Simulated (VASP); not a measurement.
# Na: crystal structure

Na (space group P6₃/mmc, No. 194), with a = 3.751 Å and c = 6.156 Å. This is the relaxed structure, by r²SCAN in VASP.

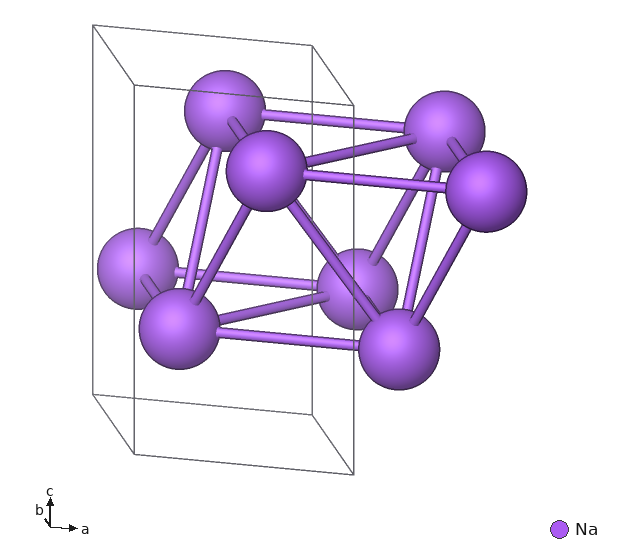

The frame is the conventional cell.

Each Na has twelve Na neighbours, 3.75–3.76 Å away, at the corners of an anticuboctahedron.

The conventional cell holds 2 formula units in 75.0 Å³, which makes a density of 1.02 g/cm³. This is not the usual form of Na, which has the space group Im3̄m.

Run time: 12 min on 4 MPI ranks of AMD EPYC 7R43 (Zen 3), shared host (VASP, cell relaxation, r2SCAN, Na, 2 atoms, k-mesh 14×14×8, cutoff 450 eV).
